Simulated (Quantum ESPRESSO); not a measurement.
# Counting the atoms in a cell of Nb₃Sb

Nb₃Sb in the cubic space group Pm3̄n; a = 5.199 Å. Cell and atoms were relaxed with LDA in Quantum ESPRESSO.

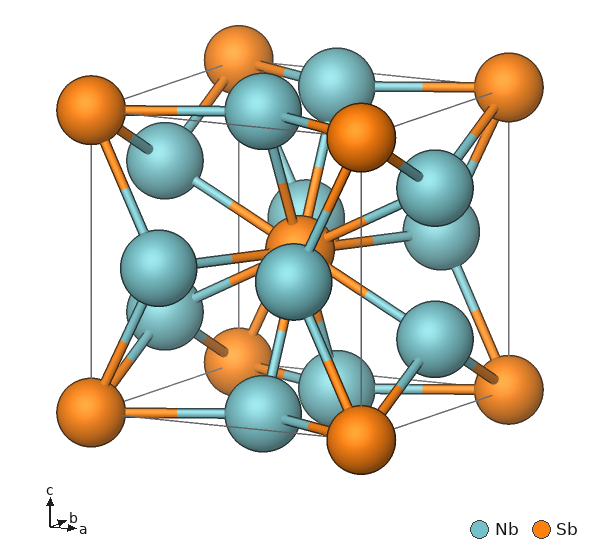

An atom on a face belongs half to this cell, one on an edge a quarter and one at a corner an eighth, since the neighbouring cells share it. That gives:

| element | place | drawn | share of each | atoms |
| --- | --- | --- | --- | --- |
| Nb | on a face | 12 | 1/2 | 6 |
| Sb | at a corner | 8 | 1/8 | 1 |
| Sb | inside | 1 | 1 | 1 |

So the cell holds 6 Nb and 2 Sb, which is two formula units of Nb₃Sb.

Its volume is 140.56 Å³ and the atoms in it weigh 800.96 u, so the density is 800.96 × 1.6605 / 140.56 = 9.46 g/cm³.

The run (Quantum ESPRESSO's pw.x, cell relaxation, LDA, Nb3Sb, 8 atoms, k-mesh 6×6×6, cutoff 612.3 eV) took 2.7 min on 4 MPI ranks of Intel Xeon Platinum 8375C at 2.90GHz (Ice Lake), shared host.

[This study's Quantum ESPRESSO runs used version 7.5.]
